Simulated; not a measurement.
## ZnH4OF2: geometry relaxation

System: ZnH4OF2.
Method: RKS PBE0-D4/def2-TZVP.

The geometry is a transition state displaced along its imaginary mode. The reaction was set up to form Zn1–F5, H4–F7 and H2–H6 and to break Zn1–H2, H4–F5 and H6–F7 (atoms counted from 1 in the order of the input); sticks are drawn by distance alone. Figures and captions count atoms from 1; the log counts them from 0 in places.

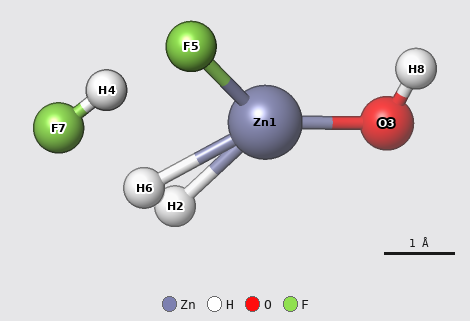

**Figure 1.** The input geometry (ball-and-stick view, seen at a tilt; atoms are numbered from 1 in the order of the input). Sticks mark near contacts. Bond lengths as drawn: F–H 0.89 Å, F–Zn 1.82 Å, H–H 0.59 Å, H–O 0.96 Å, H–Zn 1.82 to 1.98 Å and O–Zn 1.80 Å.

## Input
```yaml
crystal:
  periodic: [false, false, false]
  atoms:
    - {symbol: Zn, position_ang: [-0.045237, -0.517677, 0.466260]}
    - {symbol: H, position_ang: [1.156032, -0.342548, -0.894951]}
    - {symbol: O, position_ang: [-0.141311, -1.843212, 1.686494]}
    - {symbol: H, position_ang: [-0.314606, 1.506145, -0.950122]}
    - {symbol: F, position_ang: [-0.988262, 1.006641, 0.131644]}
    - {symbol: H, position_ang: [0.950217, 0.166746, -1.102158]}
    - {symbol: F, position_ang: [0.245240, 1.662863, -1.628812]}
    - {symbol: H, position_ang: [-0.861971, -1.639058, 2.291745]}
basis:
  gaussian: {orbitals: def2-TZVP}
hamiltonian: {xc: pbe0, dispersion: d4}
relax: {f_tol: 0.005, max_steps: 200}
```

Command:
```bash
dft run in.yaml --threads 8 --pin off --events-out ev --progress --plain --max-ram 19148MiB
```

## Log
```
Functional definition: PBE0
  name "PBE0"
  cite "Adamo & Barone, J. Chem. Phys. 110, 6158 (1999) doi:10.1063/1.478522"
  cite "Perdew, Burke & Ernzerhof, Phys. Rev. Lett. 77, 3865 (1996) doi:10.1103/PhysRevLett.77.3865"
  parent pbe
  parameter a = 0.25
  parameter kappa = 0.804
  parameter beta = 0.06672455060314922
  exchange = (1 - a)*pbe_x(kappa = kappa, mu = beta*pi^2/3) + a*exact_x
  correlation = pbe_c(beta = beta)
1180 factors; their error is unknown
mean field evaluation 1: about -55944.7712 eV, gradient 8.1e1 eV
mean field evaluation 2: about -55900.2809 eV, gradient 1.7e2 eV
mean field evaluation 4: about -55954.1262 eV, gradient 1.3e1 eV
mean field evaluation 8: about -55954.3417 eV, gradient 2.4e-1 eV
mean field evaluation 16: about -55954.4461 eV, gradient 4.5e-4 eV
mean field -55954.44609198 eV, -2056.2879665946 hartree, gradient 1.4e-5 eV, S^2 0.000000; 0 other end points of the search recorded, 0 dependent functions left out
the calculation of the forces begins
reference -55954.44612416 eV, -2056.2879677771 hartree; 30, 30 occupied and 135, 135 virtual orbitals, 1180 factors
relax step   1: F+E_penalty+E_count = -55954.52642295 eV  Δ(F+E_penalty+E_count) = +0.000e0 eV  max|allowed force component| = 9.817e0 eV/Å  Δτ_max = 0.0000 Å  (30 SCF iters, accepted)
these checks for a lower state are left out or cut short: starts, cluster_reference, orbital_swaps, neighbouring_geometries, increment
1180 factors; their error is unknown
mean field -55955.63708314 eV, -2056.3317347123 hartree, gradient 9.0e-6 eV, S^2 0.000000; 0 other end points of the search recorded, 0 dependent functions left out
the calculation of the forces begins
reference -55955.63711547 eV, -2056.3317359003 hartree; 30, 30 occupied and 135, 135 virtual orbitals, 1180 factors
relax step   2: F+E_penalty+E_count = -55955.71582889 eV  Δ(F+E_penalty+E_count) = -1.189e0 eV  max|allowed force component| = 1.555e0 eV/Å  Δτ_max = 0.1844 Å  (32 SCF iters, accepted)
these checks for a lower state are left out or cut short: starts, cluster_reference, orbital_swaps, neighbouring_geometries, increment
1180 factors; their error is unknown
mean field evaluation 32: about -55955.7934 eV, gradient 1.1e-5 eV
mean field -55955.79339579 eV, -2056.3374790964 hartree, gradient 1.1e-5 eV, S^2 0.000000; 0 other end points of the search recorded, 0 dependent functions left out
the calculation of the forces begins
reference -55955.79342853 eV, -2056.3374802994 hartree; 30, 30 occupied and 135, 135 virtual orbitals, 1180 factors
relax step   3: F+E_penalty+E_count = -55955.87170328 eV  Δ(F+E_penalty+E_count) = -1.559e-1 eV  max|allowed force component| = 7.596e-1 eV/Å  Δτ_max = 0.1894 Å  (31 SCF iters, accepted)
these checks for a lower state are left out or cut short: starts, cluster_reference, orbital_swaps, neighbouring_geometries, increment
1180 factors; their error is unknown
mean field -55955.89568802 eV, -2056.3412382665 hartree, gradient 1.2e-5 eV, S^2 0.000000; 0 other end points of the search recorded, 0 dependent functions left out
the calculation of the forces begins
reference -55955.89572083 eV, -2056.3412394721 hartree; 30, 30 occupied and 135, 135 virtual orbitals, 1180 factors
relax step   4: F+E_penalty+E_count = -55955.97341923 eV  Δ(F+E_penalty+E_count) = -1.017e-1 eV  max|allowed force component| = 3.743e-1 eV/Å  Δτ_max = 0.2000 Å  (38 SCF iters, accepted)
these checks for a lower state are left out or cut short: starts, cluster_reference, orbital_swaps, neighbouring_geometries, increment
1180 factors; their error is unknown
mean field -55955.91379837 eV, -2056.3419038096 hartree, gradient 1.5e-5 eV, S^2 0.000000; 0 other end points of the search recorded, 0 dependent functions left out
the calculation of the forces begins
reference -55955.91383126 eV, -2056.3419050180 hartree; 30, 30 occupied and 135, 135 virtual orbitals, 1180 factors
relax step   5: F+E_penalty+E_count = -55955.99075559 eV  Δ(F+E_penalty+E_count) = -1.734e-2 eV  max|allowed force component| = 7.994e-1 eV/Å  Δτ_max = 0.1766 Å  (31 SCF iters, accepted)
these checks for a lower state are left out or cut short: starts, cluster_reference, orbital_swaps, neighbouring_geometries, increment
1180 factors; their error is unknown
mean field -55955.93894123 eV, -2056.3428277924 hartree, gradient 9.9e-6 eV, S^2 0.000000; 0 other end points of the search recorded, 0 dependent functions left out
the calculation of the forces begins
reference -55955.93897419 eV, -2056.3428290037 hartree; 30, 30 occupied and 135, 135 virtual orbitals, 1180 factors
relax step   6: F+E_penalty+E_count = -55956.01580190 eV  Δ(F+E_penalty+E_count) = -2.505e-2 eV  max|allowed force component| = 2.355e-1 eV/Å  Δτ_max = 0.0535 Å  (33 SCF iters, accepted)
these checks for a lower state are left out or cut short: starts, cluster_reference, orbital_swaps, neighbouring_geometries, increment
1180 factors; their error is unknown
mean field -55955.94883117 eV, -2056.3431912411 hartree, gradient 1.3e-5 eV, S^2 0.000000; 0 other end points of the search recorded, 0 dependent functions left out
the calculation of the forces begins
reference -55955.94886404 eV, -2056.3431924489 hartree; 30, 30 occupied and 135, 135 virtual orbitals, 1180 factors
relax step   7: F+E_penalty+E_count = -55956.02565357 eV  Δ(F+E_penalty+E_count) = -9.852e-3 eV  max|allowed force component| = 1.166e-1 eV/Å  Δτ_max = 0.0457 Å  (33 SCF iters, accepted)
these checks for a lower state are left out or cut short: starts, cluster_reference, orbital_swaps, neighbouring_geometries, increment
1180 factors; their error is unknown
mean field evaluation 64: about -55955.8432 eV, gradient 3.7e-3 eV
mean field -55955.94965623 eV, -2056.3432215614 hartree, gradient 1.2e-5 eV, S^2 0.000000; 0 other end points of the search recorded, 0 dependent functions left out
the calculation of the forces begins
reference -55955.94968909 eV, -2056.3432227693 hartree; 30, 30 occupied and 135, 135 virtual orbitals, 1180 factors
relax step   8: F+E_penalty+E_count = -55956.02638731 eV  Δ(F+E_penalty+E_count) = -7.337e-4 eV  max|allowed force component| = 1.547e-2 eV/Å  Δτ_max = 0.0179 Å  (33 SCF iters, accepted)
these checks for a lower state are left out or cut short: starts, cluster_reference, orbital_swaps, neighbouring_geometries, increment
1180 factors; their error is unknown
mean field -55955.95009073 eV, -2056.3432375293 hartree, gradient 1.2e-5 eV, S^2 0.000000; 0 other end points of the search recorded, 0 dependent functions left out
the calculation of the forces begins
reference -55955.95012361 eV, -2056.3432387375 hartree; 30, 30 occupied and 135, 135 virtual orbitals, 1180 factors
relax step   9: F+E_penalty+E_count = -55956.02660966 eV  Δ(F+E_penalty+E_count) = -2.223e-4 eV  max|allowed force component| = 1.738e-2 eV/Å  Δτ_max = 0.0166 Å  (33 SCF iters, accepted)
these checks for a lower state are left out or cut short: starts, cluster_reference, orbital_swaps, neighbouring_geometries, increment
1180 factors; their error is unknown
mean field -55955.95017677 eV, -2056.3432406912 hartree, gradient 1.2e-5 eV, S^2 0.000000; 0 other end points of the search recorded, 0 dependent functions left out
the calculation of the forces begins
reference -55955.95020965 eV, -2056.3432418993 hartree; 30, 30 occupied and 135, 135 virtual orbitals, 1180 factors
relax step  10: F+E_penalty+E_count = -55956.02665363 eV  Δ(F+E_penalty+E_count) = -4.397e-5 eV  max|allowed force component| = 4.053e-3 eV/Å  Δτ_max = 0.0131 Å  (33 SCF iters, accepted)
1180 factors; their error is unknown
mean field evaluation 96: about -55955.9501 eV, gradient 2.7e-1 eV
```

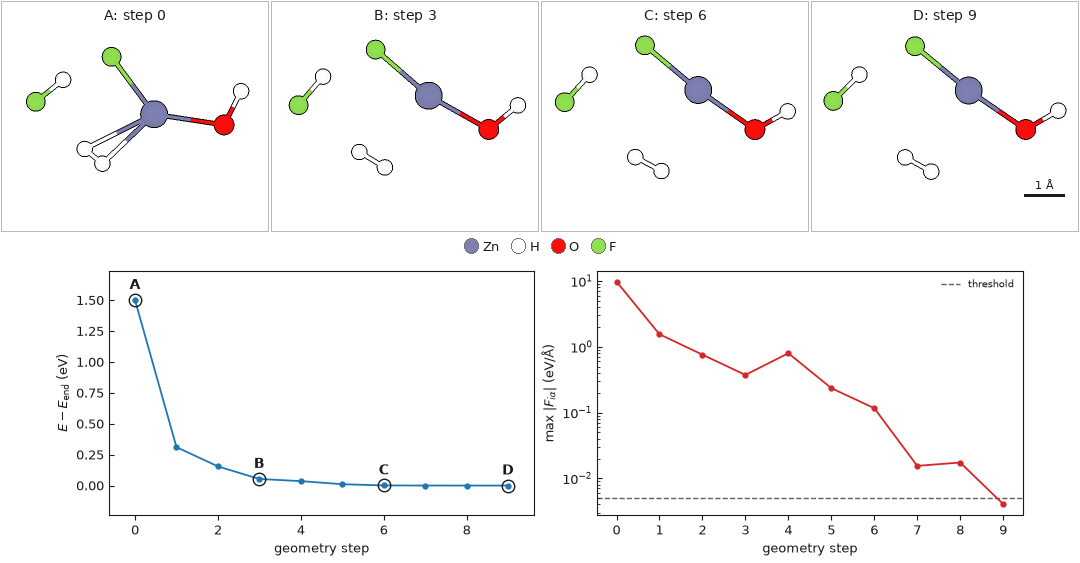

**Figure 2.** Frames of the relaxation (ball-and-stick view, seen on its broad side) above the curves, on which the letters mark them (the first geometry is step 0 here and step 1 in the log).

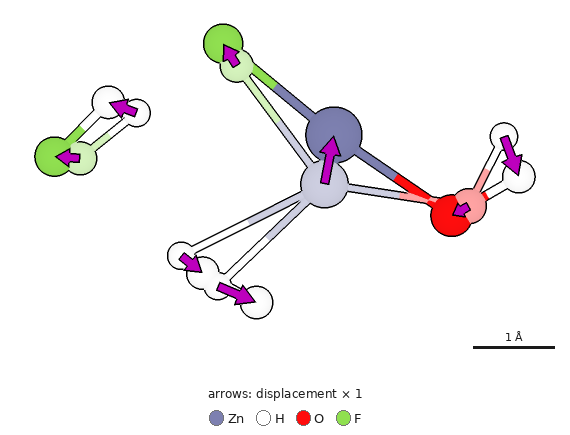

**Figure 3.** Start (faint) and end (solid) with the displacements as pink arrows, at true length (ball-and-stick view, seen on its broad side). The two geometries are laid on each other by the best rigid fit. After 9 geometry steps the energy has fallen by 1.500 eV. The largest force component goes from 9.8 to 0.0041 eV/Å. The largest move after the best rigid fit is that of Zn1, 0.62 Å. By element the largest moves are Zn 0.62 Å, H 0.53 Å, F 0.32 Å, O 0.24 Å. Distances before and after: Zn1–H2 1.824 → 2.278 Å, Zn1–H6 1.980 → 2.352 Å, H2–H6 0.587 → 0.757 Å, H4–F7 0.894 → 0.944 Å. Among the angles that change: O3–Zn1–F5 135.3° → 174.9°, Zn1–O3–H8 108.0° → 115.6°. (Atoms are counted from 1 in the order of the input.)

```
mean field -55955.95017677 eV, -2056.3432406912 hartree, gradient 6.9e-5 eV, S^2 0.000000; 1 other end points of the search recorded, 0 dependent functions left out
the calculation of the forces begins
reference -55955.95020965 eV, -2056.3432418993 hartree; 30, 30 occupied and 135, 135 virtual orbitals, 1180 factors
Total energy: -55956.02668650 eV, -2056.3460523719 hartree
Atom 0 at    -0.525303    -0.250660     0.749301 Å, force    -0.002704     0.004053    -0.003192 eV/Å
Atom 1 at     1.235421    -0.766777    -0.600479 Å, force    -0.001258     0.003077    -0.001493 eV/Å
Atom 2 at    -0.011705    -1.761869     1.501280 Å, force    -0.000245    -0.001537     0.001426 eV/Å
Atom 3 at    -0.355782     1.806252    -1.167467 Å, force     0.001886     0.000548    -0.002926 eV/Å
Atom 4 at    -1.156677     1.276856     0.102505 Å, force    -0.000769    -0.001631     0.003422 eV/Å
Atom 5 at     1.070327    -0.129399    -0.974272 Å, force     0.003250    -0.001319    -0.001615 eV/Å
Atom 6 at     0.273648     1.870807    -1.867727 Å, force    -0.000542    -0.001716     0.002416 eV/Å
Atom 7 at    -0.529827    -2.045310     2.256960 Å, force     0.000383    -0.001475     0.001961 eV/Å
Dipole moment:    -0.264656    -0.382894     0.592757 e Å
```

## Trajectory as extended XYZ (Å, eV, eV/Å), 10 frames, from step=1 to step=10
```
8
Properties=species:S:1:pos:R:3:forces:R:3 step=1 energy=-55954.52642
Zn   -0.0452   -0.5177    0.4663   -0.6821  -0.3488   0.9916
H     1.1560   -0.3425   -0.8950    4.2694  -9.8170   3.6954
O    -0.1413   -1.8432    1.6865    0.2331   0.1709  -0.3709
H    -0.3146    1.5061   -0.9501   -2.6563  -0.1836   2.7683
F    -0.9883    1.0066    0.1316   -0.4678  -0.2326   0.6442
H     0.9502    0.1667   -1.1022   -3.6301   9.1822  -3.8187
F     0.2452    1.6629   -1.6288    2.8593   1.2827  -3.8680
H    -0.8620   -1.6391    2.2917    0.0746  -0.0538  -0.0419
8
Properties=species:S:1:pos:R:3:forces:R:3 step=2 energy=-55955.71583
Zn   -0.1248   -0.4751    0.5192   -0.5653  -0.0322   0.5931
H     1.2188   -0.5010   -0.8248    0.7579  -1.5550   0.5211
O    -0.1079   -1.8574    1.6729    0.0288   0.2595  -0.2364
H    -0.3555    1.6095   -0.9886   -0.5250   0.1341   0.3906
F    -1.0363    1.0664    0.1305    0.0246  -0.2171   0.1693
H     0.9836    0.1281   -1.1062   -0.4960   1.3493  -0.6168
F     0.2433    1.7548   -1.7127    0.6016   0.1643  -0.7228
H    -0.8211   -1.7253    2.3098    0.1734  -0.1029  -0.0982
8
Properties=species:S:1:pos:R:3:forces:R:3 step=3 energy=-55955.87170
Zn   -0.2698   -0.3725    0.5849   -0.1861  -0.3992   0.5189
H     1.2364   -0.5514   -0.7851    0.2959  -0.7596   0.3456
O    -0.0721   -1.8331    1.6145   -0.0919   0.3119  -0.1600
H    -0.3572    1.6464   -1.0223   -0.0383   0.1413  -0.0959
F    -1.1029    1.1583    0.1342   -0.0138   0.0630  -0.0300
H     1.0161    0.0856   -1.1089   -0.2094   0.5294  -0.2384
F     0.2871    1.7099   -1.7319    0.0294   0.1487  -0.1463
H    -0.7376   -1.8433    2.3147    0.2142  -0.0356  -0.1939
8
Properties=species:S:1:pos:R:3:forces:R:3 step=4 energy=-55955.97342
Zn   -0.4235   -0.3287    0.7051   -0.1127   0.3743  -0.2010
H     1.1836   -0.5968   -0.6865    0.0860  -0.1634   0.0468
O    -0.0242   -1.8186    1.5527   -0.0955  -0.1210   0.2032
H    -0.3357    1.7203   -1.1109    0.2392  -0.0428  -0.2120
F    -1.0967    1.2162    0.0885   -0.0774  -0.0991   0.1636
H     0.9859    0.0454   -1.0436    0.0098  -0.0285   0.0196
F     0.3306    1.7288   -1.7995   -0.1889   0.1897   0.0328
H    -0.6199   -1.9667    2.2942    0.1395  -0.1092  -0.0530
8
Properties=species:S:1:pos:R:3:forces:R:3 step=5 energy=-55955.99076
Zn   -0.5525   -0.2144    0.7437    0.3375  -0.6782   0.2363
H     1.2294   -0.7446   -0.6029   -0.0993   0.2426  -0.1160
O     0.0130   -1.7620    1.4747   -0.7994   0.3658   0.4888
H    -0.3556    1.7836   -1.1462    0.2821  -0.0301  -0.2735
F    -1.1745    1.3185    0.0918   -0.0815  -0.0183   0.0982
H     1.0442   -0.1010   -0.9770    0.0917  -0.2643   0.1430
F     0.3084    1.7773   -1.8310   -0.2458   0.0764   0.1927
H    -0.5123   -2.0576    2.2469    0.5147   0.3060  -0.7696
8
Properties=species:S:1:pos:R:3:forces:R:3 step=6 energy=-55956.01580
Zn   -0.5268   -0.2374    0.7381   -0.1779   0.2212  -0.0050
H     1.2155   -0.7542   -0.5880    0.0047   0.0176  -0.0206
O    -0.0277   -1.7402    1.4948    0.2248  -0.2355  -0.0299
H    -0.3528    1.8154   -1.1784   -0.1261  -0.0457   0.1685
F    -1.1761    1.2975    0.1082    0.0688  -0.0894   0.0045
H     1.0633   -0.1194   -0.9750   -0.0041  -0.0314   0.0318
F     0.2983    1.8237   -1.8557    0.1178   0.0374  -0.1530
H    -0.4936   -2.0856    2.2561   -0.1080   0.1257   0.0038
8
Properties=species:S:1:pos:R:3:forces:R:3 step=7 energy=-55956.02565
Zn   -0.5335   -0.2386    0.7437    0.0128  -0.0259   0.0093
H     1.2235   -0.7619   -0.5905    0.0021   0.0058  -0.0070
O    -0.0090   -1.7541    1.4813    0.0725   0.0490  -0.1146
H    -0.3556    1.8034   -1.1652    0.0196  -0.0206  -0.0020
F    -1.1725    1.2906    0.1095   -0.0060   0.0177  -0.0093
H     1.0648   -0.1253   -0.9695    0.0048  -0.0118   0.0044
F     0.2910    1.8301   -1.8525   -0.0232   0.0247   0.0026
H    -0.5085   -2.0443    2.2433   -0.0826  -0.0389   0.1166
8
Properties=species:S:1:pos:R:3:forces:R:3 step=8 energy=-55956.02639
Zn   -0.5265   -0.2417    0.7422   -0.0131   0.0153   0.0011
H     1.2290   -0.7646   -0.5940    0.0035   0.0009  -0.0056
O    -0.0066   -1.7531    1.4900   -0.0043  -0.0130   0.0132
H    -0.3561    1.7992   -1.1607    0.0003   0.0025  -0.0034
F    -1.1700    1.2874    0.1079    0.0135  -0.0155  -0.0009
H     1.0703   -0.1300   -0.9758    0.0004  -0.0024   0.0036
F     0.2820    1.8453   -1.8551   -0.0053   0.0059   0.0007
H    -0.5219   -2.0426    2.2455    0.0049   0.0063  -0.0088
8
Properties=species:S:1:pos:R:3:forces:R:3 step=9 energy=-55956.02661
Zn   -0.5292   -0.2496    0.7473    0.0006   0.0077  -0.0040
H     1.2368   -0.7630   -0.6027   -0.0017   0.0053  -0.0036
O    -0.0154   -1.7629    1.4963   -0.0071   0.0087   0.0006
H    -0.3561    1.8024   -1.1633    0.0088   0.0015  -0.0097
F    -1.1617    1.2807    0.1058    0.0067  -0.0174   0.0061
H     1.0755   -0.1268   -0.9807   -0.0016  -0.0072   0.0079
F     0.2768    1.8597   -1.8615   -0.0088   0.0024   0.0067
H    -0.5266   -2.0405    2.2590    0.0031  -0.0010  -0.0039
8
Properties=species:S:1:pos:R:3:forces:R:3 step=10 energy=-55956.02665
Zn   -0.5253   -0.2507    0.7493   -0.0027   0.0041  -0.0032
H     1.2354   -0.7668   -0.6005   -0.0013   0.0031  -0.0015
O    -0.0117   -1.7619    1.5013   -0.0002  -0.0015   0.0014
H    -0.3558    1.8063   -1.1675    0.0019   0.0005  -0.0029
F    -1.1567    1.2769    0.1025   -0.0008  -0.0016   0.0034
H     1.0703   -0.1294   -0.9743    0.0032  -0.0013  -0.0016
F     0.2736    1.8708   -1.8677   -0.0005  -0.0017   0.0024
H    -0.5298   -2.0453    2.2570    0.0004  -0.0015   0.0020
```

## Results in brief

| quantity | value |
| --- | --- |
| outcome | converged |
| total energy | −55956.0267 eV |
| mean-field energy | −55955.9502 eV |
| dispersion energy | −0.0765 eV |
| SCF solution under orbital rotations | stable |
| largest force (length of the vector) at the end | 0.006 eV/Å |
| dipole moment | 3.62 D |
| hardware | 8 threads of Arm Neoverse V1, 23 GiB of memory available, shared host |
| wall time | 13 s (CPU time 85 s) |
| peak memory | 0.41 GiB |
